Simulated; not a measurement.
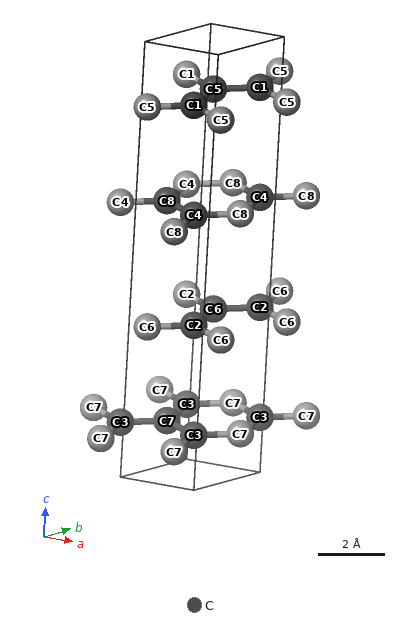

Fig. 1: The structure (ball-and-stick view of the cell of the calculation, set on other vectors, seen at an oblique angle; neighbours outside the cell are drawn fainter; atoms are numbered from 1 in the order of the input).

## C: single-point calculation

System: C (P-1, 8 atoms in the cell).
Method: DFT PBEsol, scalar-relativistic, plane waves, PAW, PAW set soft_1, no spin polarisation.

The structure derives from an entry of the Crystallography Open Database. Figures and captions count atoms from 1; the log counts them from 0 in places.

**The input**
```yaml
crystal:
  lattice:
    - [-2.4587330167, 0.0, 0.0]
    - [-1.2293665084, -2.1293252536, 0.0]
    - [-0.4097888361, -0.7097750845, 14.4916134525]
  atoms:
    - { symbol: C, position: [0.0, -0.29165, 0.87495] }
    - { symbol: C, position: [0.0, -0.1249833333, 0.37495] }
    - { symbol: C, position: [0.0, 0.95835, 0.12495] }
    - { symbol: C, position: [0.0, 0.7916833333, 0.62495] }
    - { symbol: C, position: [0.3333333333, 0.0416833333, 0.87495] }
    - { symbol: C, position: [0.3333333333, 0.20835, 0.37495] }
    - { symbol: C, position: [0.6666666667, 0.6250166667, 0.12495] }
    - { symbol: C, position: [0.6666666667, 0.45835, 0.62495] }
basis:
  ecutwfc: 520.0
kpoints:
  mp_grid: { grid: [18, 18, 3] }
hamiltonian:
  xc: pbesol
  pseudopotentials: { kind: paw, paw: { folder: soft_1 } }
scf:
  occupations: { method: gaussian, width: 0.15 }
output:
  forces: true
  stress: true
  eigenvalues: true
  write_density: true
  write_potential: true
  elf: true
  volumetric_format: npy
```

Machine: 2 threads of Arm Neoverse N1, 98 GiB of memory available, shared host.

Launch command:
```bash
dft run input.yaml --threads 2 --pin off --max-ram 4096MiB --backend cpu --events-out ev --progress --plain --runs-dir out
```

**What the program printed**
```
Warning: [file] the record states the generating functional pbe (its physics header spells it `PBE`), which answers neither for hamiltonian.xc's functional nor for the pbesol family's — results may be inconsistent (PPs are generated against a specific XC)
Engine: dft, aarch64-unknown-linux-gnu
Pseudopotentials: kind: paw
Pseudopotential: C, paw, valence charge 4, recommended cutoff 420 eV (normal), [file]
Functional definition: PBEsol
  exchange = pbesol_x
  correlation = pbesol_c
Crystal: 8 atoms, lattice volume = 75.870 Å³
Basis set: ecut = 520 eV, 2051 PW (Γ), exchange–correlation on 40×40×216 points (8 copies of the dense FFT grid, shifted against one another)
Bands: 24, of which v1, the nominal top of the filled ones, is band 16 counted from 1 (15 counted from 0)
Symmetry: 2 space group operations
Space group: P-1 (ITA 2), of the structure as read, at distance tolerance 4.2e-5 Å
k-points: 488 of 972
Non-local potential: C, projectors of the file, l = 0: 2, l = 1: 2, l = 2: 1
PAW form: soft (Blöchl's): semilocal exchange-correlation on the pseudo side does not see the compensation charge
PAW frozen core: C, regenerated for the run's functional, and the local potential with it (the file was generated under x = pbe(κ = 0.804, μ = 0.2195149727645171), c = pbe(β = 0.06672455060314922))
PAW one-centre angular grid: C, 110 points (default); XC on 64 Gauss nodes
Initial density: superposition of atomic densities (chi_scale 0.1, normalization cell)
Initial wavefunctions: pseudopotential atomic-orbital guess
Functional: x = pbesol(κ = 0.804, μ = 0.12345679012345678), c = pbesol(β = 0.046)
SCF iter   1: F=—  HF=-1977.918282 eV  |F-HF|=—  |Δ(HF+E_count)|=         —  Δρ=1.23e-1  dr2=1.00e1  ethr=3.10e-3  ⟨swp⟩=5.6  Hψ=57119  notcnv=0
preconditioner: auto → Kerker (q_TF=auto, 2.363 Å⁻¹)  [metal: Δε(μ)=0.038 eV  Ē_g=16.372 eV  σ=0.150 eV  W_gap=0.14  n_scr=10 (ndim 8)  ℏωp=24.1 eV  f_vac=0.000  D(μ)=0.20/eV (n_scr^D=2)]
SCF iter   2: F=—  HF=-1975.287760 eV  |F-HF|=—  |Δ(HF+E_count)|=    2.63e0  Δρ=6.99e-2  dr2=3.89e0  ethr=3.10e-3  ⟨swp⟩=2.1  Hψ=24833  notcnv=0  defer=1570
SCF iter   3: F=—  HF=-1973.541096 eV  |F-HF|=—  |Δ(HF+E_count)|=    1.75e0  Δρ=1.11e-2  dr2=1.66e-1  ethr=3.10e-3  ⟨swp⟩=3.1  Hψ=23901  notcnv=0  defer=1587
SCF iter   4: F=—  HF=-1973.542219 eV  |F-HF|=—  |Δ(HF+E_count)|=   1.12e-3  Δρ=2.86e-3  dr2=1.32e-2  ethr=5.18e-4  ⟨swp⟩=2.6  Hψ=20601  notcnv=0  defer=1526
SCF iter   5: F=—  HF=-1973.550512 eV  |F-HF|=—  |Δ(HF+E_count)|=   8.29e-3  Δρ=7.98e-4  dr2=3.26e-4  ethr=4.13e-5  ⟨swp⟩=2.0  Hψ=18420  notcnv=0  defer=1526
SCF iter   6: F=—  HF=-1973.551348 eV  |F-HF|=—  |Δ(HF+E_count)|=   8.36e-4  Δρ=2.05e-4  dr2=2.60e-5  ethr=1.02e-6  ⟨swp⟩=2.1  Hψ=17618  notcnv=0  defer=1526
SCF iter   7: F=—  HF=-1973.551284 eV  |F-HF|=—  |Δ(HF+E_count)|=   6.40e-5  Δρ=8.64e-5  dr2=4.99e-6  ethr=8.14e-8  ⟨swp⟩=2.0  Hψ=18514  notcnv=0  defer=1529
SCF iter   8: F=—  HF=-1973.551287 eV  |F-HF|=—  |Δ(HF+E_count)|=   3.00e-6  Δρ=2.37e-5  dr2=6.36e-7  ethr=1.56e-8  ⟨swp⟩=2.6  Hψ=18699  notcnv=0  defer=1529
SCF iter   9: F=—  HF=-1973.551287 eV  |F-HF|=—  |Δ(HF+E_count)|=   4.71e-7  Δρ=5.34e-6  dr2=2.26e-7  ethr=3.13e-10  ⟨swp⟩=16.3  Hψ=100470  notcnv=0
SCF iter  10: F=—  HF=-1973.551287 eV  |F-HF|=—  |Δ(HF+E_count)|=   5.18e-9  Δρ=3.60e-6  dr2=1.04e-7  ethr=3.13e-10  ⟨swp⟩=8.5  Hψ=64886  notcnv=0
SCF iter  11: F=-1973.551287 eV  HF=-1973.551287 eV  |F-HF|=3.45e-8  |Δ(HF+E_count)|=   1.26e-8  Δρ=4.80e-6  dr2=4.28e-8  ethr=3.13e-10  ⟨swp⟩=8.5  Hψ=65916  notcnv=0
SCF 1 converged in 11 iterations: F = -1973.551287 eV  dr2 = 4.28e-8
  greatest PAW one-centre occupation: 0.673 electrons in one spin orbital (limit 2), on the C atom at site 3 (counted from 0), in its partial waves of l = 0
```

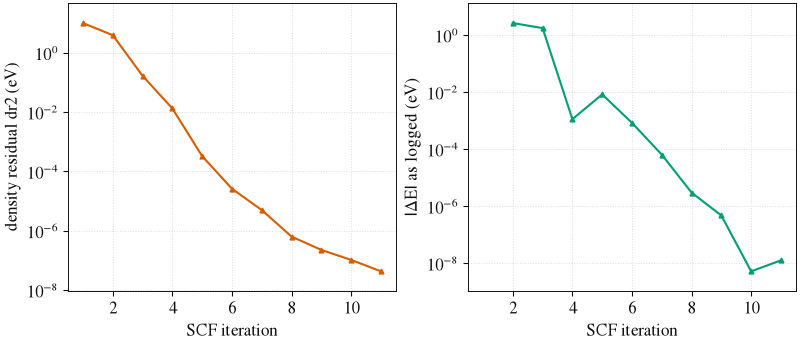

Fig. 2: Convergence of the self-consistent field: density residual dr2 and size of the energy change against the SCF iteration. The residual falls at every step.

```
SCF converged after 11 iterations
Free energy (F): -1973.551287 eV
Harris-Foulkes:  -1973.551287 eV  (|F-HF|=3.45e-8)
Internal energy: -1973.549378 eV  (E = F + TS)
E sigma→0 (E₀):  -1973.550333 eV
Entropy (-TS):   -0.001909 eV (-0.239 meV/atom)
Fermi energy:    6.155626 eV
--- Per-component energies (eV) ---
  E_band       = -95.707215
  E_kinetic    = 707.424830
  E_local      = -1344.106708  (includes V_loc(G=0)·N_el)
  E_nonlocal   = 188.638771
  E_hartree    = 438.294658
  E_xc         = -372.455848
  E_vxc        = -460.424721  (∫ρ·V_xc dr)
  E_paw        = -769.829904  (= ΣΔE_a)
  E_vpaw       = -63.828345  (= ΣTr[D̂ρ^β])
  E_aug_tail   = -0.000003  (compensation charges beyond the density's cutoff)
  E_ewald      = -821.683978
  E_core_change = 0.168804  (= ΣΔE_core)
  E_smearing   = -0.001909  (= −TS)
  E_closure    = 0.000000  (closes the sum)
  Σ components = -1973.551287   (vs F -1973.551287, Δ=0.00e0)
--- Forces (eV/Å), atoms counted from 1 ---
  atom   1  C     -0.00469298    -0.00066965    -0.00923713
  atom   2  C      0.00034425    -0.00030394    -0.00026808
  atom   3  C      0.00469298     0.00066965     0.00923713
  atom   4  C     -0.00034425     0.00030394     0.00026808
  atom   5  C     -0.00476291     0.00086074    -0.00157167
  atom   6  C     -0.00021270     0.00010276     0.00012596
  atom   7  C      0.00476291    -0.00086074     0.00157167
  atom   8  C      0.00021270    -0.00010276    -0.00012596
  max |Σ_I F_I| component: 4.34e-19 eV/Å
--- Stress (GPa, compression-positive) ---
       -0.004293       0.000333       0.075349
        0.000333      -0.040429      -0.006085
        0.075349      -0.006085       0.101930
  P = ⅓ Tr σ = 0.0191 GPa (0.191 kbar)
--- Band table (eV; the first three rows and the last of 488) ---
  k-point 0: bands = ["-13.4663", "-13.3851", "-13.3850", "-13.3006", "-2.1818", "-1.5690", "-1.5684", "-0.8460", "3.1695", "3.1703", "3.1708", "3.1735", "3.1735", "3.1760", "3.1765", "3.1775", "9.6791", "11.7806", "11.7808", "14.5188", "14.5222", "14.5229", "14.5318", "14.5318"]
  k-point 1: bands = ["-13.4556", "-13.4260", "-13.3432", "-13.3121", "-2.1044", "-1.8859", "-1.2247", "-0.9515", "3.1695", "3.1700", "3.1715", "3.1724", "3.1744", "3.1755", "3.1770", "3.1773", "9.9425", "10.6834", "13.0679", "14.2703", "14.5192", "14.5205", "14.5253", "14.5285"]
  k-point 2: bands = ["-13.3925", "-13.3141", "-13.3094", "-13.2277", "-2.0916", "-1.4995", "-1.4613", "-0.7605", "2.8700", "2.8716", "2.8780", "2.8796", "3.0092", "3.0134", "3.0148", "3.0191", "9.7719", "11.7989", "11.9345", "14.5542", "14.5619", "14.5784", "14.5820", "14.8369"]
  k-point 487: bands = ["-8.0963", "-8.0755", "-8.0601", "-8.0390", "-7.1498", "-7.1334", "-7.1214", "-7.1048", "-0.2719", "-0.2673", "-0.2567", "-0.2515", "3.5456", "3.7018", "3.8195", "3.9861", "7.5780", "7.7669", "7.9067", "8.1094", "13.5137", "13.5560", "13.6487", "13.6937"]
```

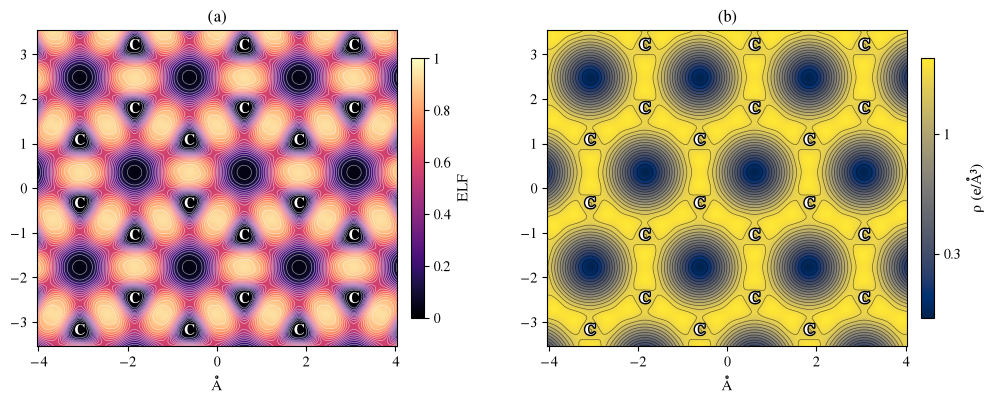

Fig. 3: (a) electron localisation function; (b) valence pseudo-density on the (001) plane of the conventional cell. C–C (1.42 Å): ρ at the midpoint is about 2 e/Å³, a local maximum along the line; the ELF peaks at about 0.95 between the atoms, which marks a shared electron pair. Away from the nuclei the density in this plane falls to 0.16 e/Å³ at its lowest. The fields are those of the smooth PAW valence density.

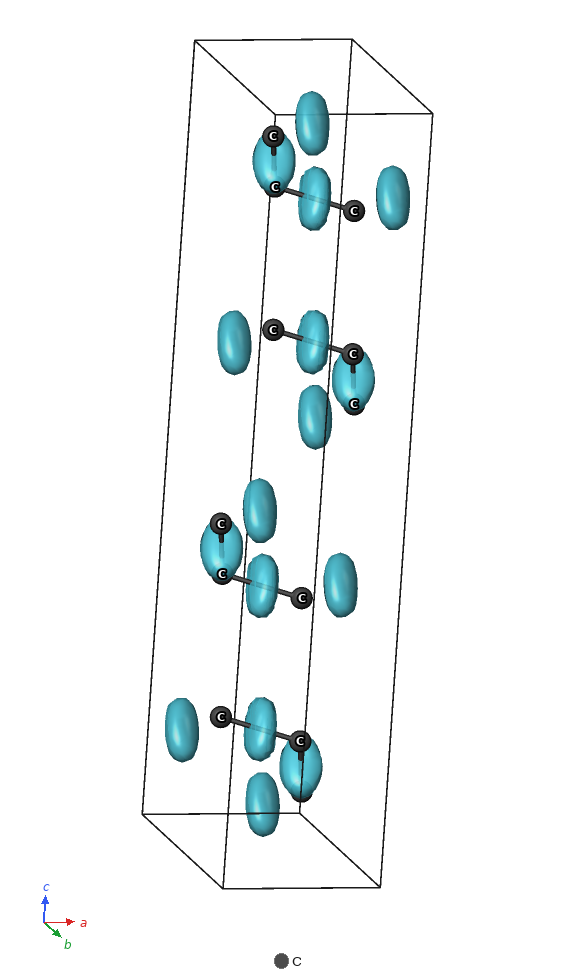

Fig. 4: Isosurface of the electron localisation function at 0.85 (cyan), seen at an oblique angle. Only the valence region is drawn (cores and ρ < 0.01 e/Å³ removed). Sticks mark near contacts. The outline is the cell set on symmetry axes. Profiles from the grid: C–C (1.42 Å): the ELF peaks at about 0.95 between the atoms (a covalent bond).

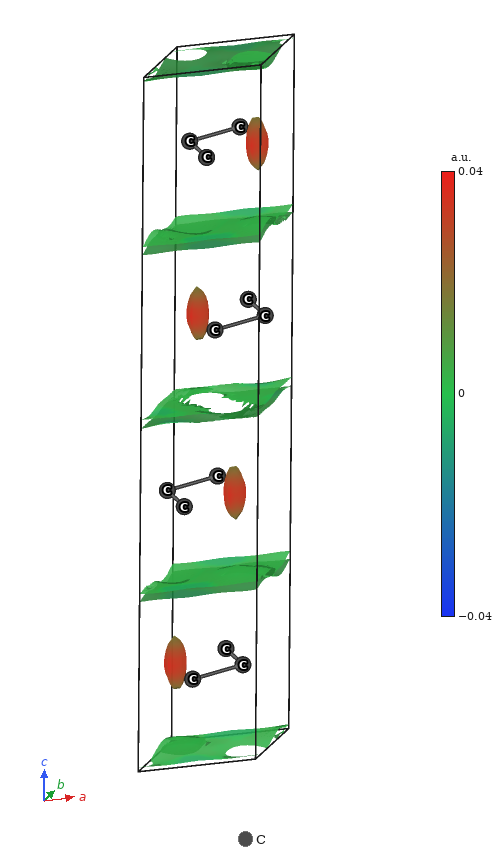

Fig. 5: Non-covalent interaction (NCI) plot: the surface where the reduced density gradient is 0.5, for densities under 0.05 a.u., coloured by sign(λ₂)ρ; seen slightly off an axis. The outline is the cell set on symmetry axes. Sheets between layers or molecules: weak, van der Waals-like contact (green) (×4)

**Key numbers**

- outcome: converged
- space group (tolerance 0.01 Å): P-1 (2)
- electrons treated: 32
- free energy: −1973.5513 eV
- Fermi energy: 6.156 eV
- gap on the k-point mesh: none (metallic)
- pressure: 0.02 GPa
- largest force (length of the vector): 0.010 eV/Å
- wall time: 1.9 min (CPU time 3.8 min)
- peak memory: 1 GiB

**Remarks**

Warnings of the run: the PAW datasets were made with another functional.
